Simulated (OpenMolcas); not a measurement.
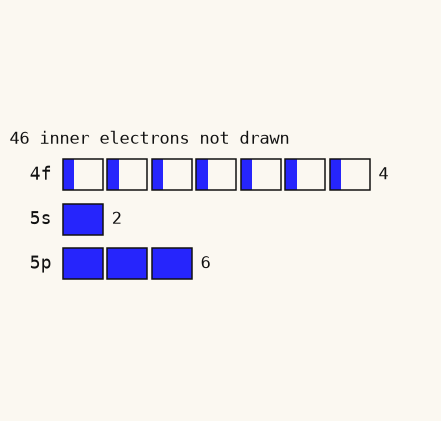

The outer shells of the leading configuration of the lowest level: a box for each of the 2l + 1 orbitals, shaded by the share of the shell that is filled, with the electron count at the right.

# Multiconfigurational calculation: Nd²⁺ (part 1 of 2)

Nd²⁺, among 7 point charges of −1 e at 2.9 Å, pentagonal bipyramid (D5h), axial distortion 1.11, whose field is part of the energies. Computed at this level: state-averaged CASSCF, active space 4 electrons in the shell 4f, basis ANO-RCC-VDZP, DKH2 scalar Hamiltonian, spin-orbit coupling by RASSI with atomic mean-field integrals (OpenMolcas).

**Input**
```
&GATEWAY
Coord
1

Nd 0.0 0.0 0.0
Basis=ANO-RCC-VDZP
Group=NoSym
NoMove
AngMom=0.0 0.0 0.0
AMFI
XField
7 Angstrom 0
2.900000 0.000000 0.000000 -1.000000
0.896149 2.758064 0.000000 -1.000000
-2.346149 1.704577 0.000000 -1.000000
-2.346149 -1.704577 0.000000 -1.000000
0.896149 -2.758064 0.000000 -1.000000
0.000000 0.000000 3.219000 -1.000000
0.000000 0.000000 -3.219000 -1.000000
&SEWARD
&RASSCF
FileOrb=start.orb
Symmetry=1
Spin=5
nActEl=4 0 0
Inactive=27
Ras2=7
CIRoot=35 35 1
SDav=35
CIMx=300
Iter=120 100
PrWF=0.3
OrbListing=Nothing
MaxOrb=0
>>> COPY $Project.JobIph JOB001
&RASSCF
FileOrb=start.orb
Symmetry=1
Spin=3
nActEl=4 0 0
Inactive=27
Ras2=7
CIRoot=162 162 1
SDav=210
CIMx=300
Iter=120 100
PrWF=0.3
OrbListing=Nothing
MaxOrb=0
CIOnly
>>> COPY $Project.JobIph JOB002
&RASSCF
FileOrb=start.orb
Symmetry=1
Spin=1
nActEl=4 0 0
Inactive=27
Ras2=7
CIRoot=162 162 1
SDav=196
CIMx=300
Iter=120 100
PrWF=0.3
OrbListing=Nothing
MaxOrb=0
CIOnly
>>> COPY $Project.JobIph JOB003
&RASSI
NrOfJobIphs=3 32 106 31
1 2 3 4 5 6 7 8 9 10 11 12 13 14 15 16 17 18 19 20 21 22 23 24 25 26 27
28 29 30 31 32
1 2 3 4 5 6 7 8 9 10 11 12 13 14 15 16 17 18 19 20 21 22 23 24 25 26 27
28 29 30 31 32 33 34 35 36 37 38 39 40 41 42 43 44 45 46 47 48 49 50 51
52 53 54 55 56 57 58 59 60 61 62 63 64 65 66 67 68 69 70 71 72 73 74 75
76 77 78 79 80 81 82 83 84 85 86 87 88 89 90 91 92 93 94 95 96 97 98 99
100 101 102 103 104 105 106
1 2 3 4 5 6 7 8 9 10 11 12 13 14 15 16 17 18 19 20 21 22 23 24 25 26 27
28 29 30 31
IphNames
JOB001
JOB002
JOB003
EJob
SpinOrbit
DIPRint=1.0
SOCoupling=1000.0
Subsets=2
Property=9
'ANGMOM' 1 'ANGMOM' 2 'ANGMOM' 3 'MLTPL  1' 1 'MLTPL  1' 2 'MLTPL  1' 3
'AMFI' 1 'AMFI' 2 'AMFI' 3
SOProperty=3
'ANGMOM' 1 'ANGMOM' 2 'ANGMOM' 3
```

The file start.orb holds starting orbitals from an earlier step. A driver script formed the levels outside the program, from RASSI's spin-orbit matrix and the active-space energies, averaged over the components of each term or state.

Command:
```bash
OMP_NUM_THREADS=1 MOLCAS_MEM=2252 MOLCAS_PROJECT=a pymolcas a.inp > a.log  # once for each step of the input, in one work folder
```

**Log (extracts)**
```
--- SEWARD ---
Basis set label: ND.ANO-RCC...7S6P4D2F1G.

      Electronic valence basis set:
      ------------------
      Associated Effective Charge  60.000000 au
      Associated Actual Charge     60.000000 au
      Nuclear Model: Point charge

      Shell  nPrim  nBasis  Cartesian Spherical Contaminant
         s      25       7        X
         p      22       6        X
         d      15       4                 X
         f      11       2                 X
         g       4       1                 X
                  Relativistic Douglas-Kroll-Hess integrals:
                    - DKH order of Hamiltonian: 2
                    - DKH order of Properties : 0
                  Atomic mean-field integrals
--- RASSCF ---
Wave function specifications:
      -----------------------------

      Number of closed shell electrons          54
      Number of electrons in active shells       4
      Max number of holes in RAS1 space          0
      Max nr of electrons in RAS3 space          0
      Number of inactive orbitals               27
      Number of active orbitals                  7
      Number of secondary orbitals              34
      Spin quantum number                      2.0
      State symmetry                             1
Orbital specifications:
      -----------------------

      Symmetry species                           1
                                                 a
      Frozen orbitals                            0
      Inactive orbitals                         27
      Active orbitals                            7
      RAS1 orbitals                              0
      RAS2 orbitals                              7
      RAS3 orbitals                              0
      Secondary orbitals                        34
      Deleted orbitals                           0
      Number of basis functions                 68
      Number of CSFs                            35
      Number of root(s) required                35
      Iter CI   SX   CI       RASSCF       Energy    max ROT     max BLB   max BLB  Level Ln srch  Step   QN
          iter iter root      energy       change     param      element    value   shift minimum  type update
 Nr of preliminary CI iterations:   1
      Total energies have been shifted. Add                -9000.00 au
        1   1    8    0  -617.88006931    0.00E+00  -3.30E-02   27  42 1  5.01E-02*  0.82   0.00    SX    NO
        2   1    7    0  -617.88903479   -8.97E-03* -5.72E-03   20  49 1 -2.56E-02*  0.73   0.00    SX    NO
        3   1    7    0  -617.88990323   -8.68E-04*  3.42E-03   27  42 1  5.45E-03*  0.75   0.00    SX    NO
        4   1    7    0  -617.89002173   -1.18E-04*  1.31E-03   25  37 1  3.25E-03*  0.74   0.00    SX    NO
        5   1    6    0  -617.89004212   -2.04E-05*  1.56E-03   25  37 1  1.16E-03*  0.75   1.12    QN   YES
        6   1    6    0  -617.89004851   -6.40E-06*  9.54E-04   23  52 1  3.67E-04*  0.75   1.62    LS   YES
        7   1    6    0  -617.89004960   -1.09E-06* -8.80E-04   24  35 1 -6.46E-04*  0.74   1.00    QN   YES
        8   1    6    0  -617.89005079   -1.19E-06* -1.31E-03   24  35 1 -3.52E-04*  0.74   2.50    LS   YES
        9   1    6    0  -617.89005186   -1.07E-06*  1.86E-03   19  48 1 -2.94E-04*  0.74   1.76    QN   YES
       10   1    6    0  -617.89005267   -8.12E-07*  6.08E-04   24  35 1  2.49E-04*  0.74   1.32    QN   YES
       11   1    5    0  -617.89005281   -1.32E-07* -6.63E-05   24  35 1  1.19E-04*  0.74   1.26    QN   YES
       12   1    4    0  -617.89005282   -1.50E-08* -2.05E-05   24  35 1  2.42E-05   0.74   1.20    QN   YES
       13   1    4    0  -617.89005282   -1.04E-09   6.19E-06   21  50 1  4.20E-06   0.74   1.15    QN   YES
      Convergence after 13 iterations
       14   1    4    0  -617.89005282   -4.91E-11   6.19E-06   24  35 1 -1.37E-06   0.74   1.15    QN   YES
      Natural orbitals and occupation numbers for root  1
      sym 1:   0.500000   0.500000   1.000000  -0.000000   1.000000   0.500000   0.500000
      Natural orbitals and occupation numbers for root  2
      sym 1:   0.500000   0.500000   1.000000   0.000000   1.000000   0.500000   0.500000
      Natural orbitals and occupation numbers for root  3
      sym 1:   0.500000   0.500007   0.495996   1.000000   0.504004   0.499993   0.500000
::    RASSCF root number  1 Total energy:  -9617.95125881
::    RASSCF root number  2 Total energy:  -9617.95125658
::    RASSCF root number  3 Total energy:  -9617.95119418
::    RASSCF root number  4 Total energy:  -9617.95119418
::    RASSCF root number  5 Total energy:  -9617.95104170
::    RASSCF root number  6 Total energy:  -9617.95104170
::    RASSCF root number  7 Total energy:  -9617.95071275
::    RASSCF root number  8 Total energy:  -9617.95071275
::    RASSCF root number  9 Total energy:  -9617.95039496
::    RASSCF root number 10 Total energy:  -9617.95039496
::    RASSCF root number 11 Total energy:  -9617.95017312
::    RASSCF root number 12 Total energy:  -9617.95017312
::    RASSCF root number 13 Total energy:  -9617.95009432
::    RASSCF root number 14 Total energy:  -9617.89049591
::    RASSCF root number 15 Total energy:  -9617.89049591
::    RASSCF root number 16 Total energy:  -9617.89048021
::    RASSCF root number 17 Total energy:  -9617.89048021
::    RASSCF root number 18 Total energy:  -9617.89032863
::    RASSCF root number 19 Total energy:  -9617.89008513
::    RASSCF root number 20 Total energy:  -9617.88929239
::    RASSCF root number 21 Total energy:  -9617.88929239
::    RASSCF root number 22 Total energy:  -9617.85574994
::    RASSCF root number 23 Total energy:  -9617.85566784
::    RASSCF root number 24 Total energy:  -9617.85566784
::    RASSCF root number 25 Total energy:  -9617.85553898
::    RASSCF root number 26 Total energy:  -9617.85553898
::    RASSCF root number 27 Total energy:  -9617.85506025
::    RASSCF root number 28 Total energy:  -9617.85506025
::    RASSCF root number 29 Total energy:  -9617.85483596
::    RASSCF root number 30 Total energy:  -9617.85483596
--- RASSCF ---
Wave function specifications:
      -----------------------------

      Number of closed shell electrons          54
      Number of electrons in active shells       4
      Max number of holes in RAS1 space          0
      Max nr of electrons in RAS3 space          0
      Number of inactive orbitals               27
      Number of active orbitals                  7
      Number of secondary orbitals              34
      Spin quantum number                      1.0
      State symmetry                             1
Orbital specifications:
      -----------------------

      Symmetry species                           1
                                                 a
      Frozen orbitals                            0
      Inactive orbitals                         27
      Active orbitals                            7
      RAS1 orbitals                              0
      RAS2 orbitals                              7
      RAS3 orbitals                              0
      Secondary orbitals                        34
      Deleted orbitals                           0
      Number of basis functions                 68
      Number of CSFs                           210
      Number of root(s) required               162
      Iter CI   SX   CI       RASSCF       Energy    max ROT     max BLB   max BLB  Level Ln srch  Step   QN
          iter iter root      energy       change     param      element    value   shift minimum  type update
 Nr of preliminary CI iterations:   1
        1   1    0    0 -9617.80807698    0.00E+00   0.00E+00   29  54 1 -7.12E-03*  0.00   0.00    SX    NO
      Natural orbitals and occupation numbers for root  1
      sym 1:   0.537070   0.582490   0.600000   0.560879   0.600000   0.582490   0.537070
      Natural orbitals and occupation numbers for root  2
      sym 1:   0.538713   0.580787   0.593625   0.550447   0.599490   0.598150   0.538788
      Natural orbitals and occupation numbers for root  3
      sym 1:   0.538788   0.580787   0.599490   0.598150   0.593625   0.550447   0.538713
::    RASSCF root number  1 Total energy:  -9617.87919073
::    RASSCF root number  2 Total energy:  -9617.87916469
::    RASSCF root number  3 Total energy:  -9617.87916469
::    RASSCF root number  4 Total energy:  -9617.87909095
::    RASSCF root number  5 Total energy:  -9617.87909095
::    RASSCF root number  6 Total energy:  -9617.87898255
::    RASSCF root number  7 Total energy:  -9617.87898255
::    RASSCF root number  8 Total energy:  -9617.87886044
::    RASSCF root number  9 Total energy:  -9617.87886044
::    RASSCF root number 10 Total energy:  -9617.87875355
::    RASSCF root number 11 Total energy:  -9617.87874903
::    RASSCF root number 12 Total energy:  -9617.87870487
::    RASSCF root number 13 Total energy:  -9617.87870487
::    RASSCF root number 14 Total energy:  -9617.87868635
::    RASSCF root number 15 Total energy:  -9617.87868635
::    RASSCF root number 16 Total energy:  -9617.85966254
::    RASSCF root number 17 Total energy:  -9617.85966254
::    RASSCF root number 18 Total energy:  -9617.85963111
::    RASSCF root number 19 Total energy:  -9617.85962870
::    RASSCF root number 20 Total energy:  -9617.85914371
::    RASSCF root number 21 Total energy:  -9617.85914371
::    RASSCF root number 22 Total energy:  -9617.85845673
::    RASSCF root number 23 Total energy:  -9617.85845673
::    RASSCF root number 24 Total energy:  -9617.85790044
::    RASSCF root number 25 Total energy:  -9617.85790044
::    RASSCF root number 26 Total energy:  -9617.85768753
::    RASSCF root number 27 Total energy:  -9617.85187276
::    RASSCF root number 28 Total energy:  -9617.85187276
::    RASSCF root number 29 Total energy:  -9617.85160588
::    RASSCF root number 30 Total energy:  -9617.85160588
--- RASSCF ---
Wave function specifications:
      -----------------------------

      Number of closed shell electrons          54
      Number of electrons in active shells       4
      Max number of holes in RAS1 space          0
      Max nr of electrons in RAS3 space          0
      Number of inactive orbitals               27
      Number of active orbitals                  7
      Number of secondary orbitals              34
      Spin quantum number                      0.0
      State symmetry                             1
Orbital specifications:
      -----------------------

      Symmetry species                           1
                                                 a
      Frozen orbitals                            0
      Inactive orbitals                         27
      Active orbitals                            7
      RAS1 orbitals                              0
      RAS2 orbitals                              7
      RAS3 orbitals                              0
      Secondary orbitals                        34
      Deleted orbitals                           0
      Number of basis functions                 68
      Number of CSFs                           196
      Number of root(s) required               162
      Iter CI   SX   CI       RASSCF       Energy    max ROT     max BLB   max BLB  Level Ln srch  Step   QN
          iter iter root      energy       change     param      element    value   shift minimum  type update
 Nr of preliminary CI iterations:   1
        1   1    0    0 -9617.74718395    0.00E+00   0.00E+00   29  54 1 -1.22E-02*  0.00   0.00    SX    NO
      Natural orbitals and occupation numbers for root  1
      sym 1:   0.412727   0.692037   0.421503   0.947467   0.421502   0.692037   0.412727
      Natural orbitals and occupation numbers for root  2
      sym 1:   0.736747   0.660984   0.395251   0.884951   0.217959   0.635020   0.469089
      Natural orbitals and occupation numbers for root  3
      sym 1:   0.217959   0.660984   0.469089   0.635020   0.736747   0.884951   0.395251
::    RASSCF root number  1 Total energy:  -9617.83580005
::    RASSCF root number  2 Total energy:  -9617.83576639
::    RASSCF root number  3 Total energy:  -9617.83576639
::    RASSCF root number  4 Total energy:  -9617.83566505
::    RASSCF root number  5 Total energy:  -9617.83566505
::    RASSCF root number  6 Total energy:  -9617.83549483
::    RASSCF root number  7 Total energy:  -9617.83549483
::    RASSCF root number  8 Total energy:  -9617.83525308
::    RASSCF root number  9 Total energy:  -9617.83525308
::    RASSCF root number 10 Total energy:  -9617.83493433
::    RASSCF root number 11 Total energy:  -9617.83493388
::    RASSCF root number 12 Total energy:  -9617.83452719
::    RASSCF root number 13 Total energy:  -9617.83452719
::    RASSCF root number 14 Total energy:  -9617.83401559
::    RASSCF root number 15 Total energy:  -9617.83401559
::    RASSCF root number 16 Total energy:  -9617.83337562
::    RASSCF root number 17 Total energy:  -9617.83337562
::    RASSCF root number 18 Total energy:  -9617.82219921
::    RASSCF root number 19 Total energy:  -9617.82219921
::    RASSCF root number 20 Total energy:  -9617.82161186
::    RASSCF root number 21 Total energy:  -9617.82161186
::    RASSCF root number 22 Total energy:  -9617.82144737
::    RASSCF root number 23 Total energy:  -9617.81263461
::    RASSCF root number 24 Total energy:  -9617.81263461
::    RASSCF root number 25 Total energy:  -9617.81241919
::    RASSCF root number 26 Total energy:  -9617.81241919
::    RASSCF root number 27 Total energy:  -9617.81170119
::    RASSCF root number 28 Total energy:  -9617.81170119
::    RASSCF root number 29 Total energy:  -9617.81072248
::    RASSCF root number 30 Total energy:  -9617.81072248
```

(Continued in part 2.) Outcome of the run: converged.

Run time: the OpenMolcas run behind this took 75 s of wall time on one thread of Intel Xeon 6975P-C (Granite Rapids). The host was shared with other jobs, which can slow a run.
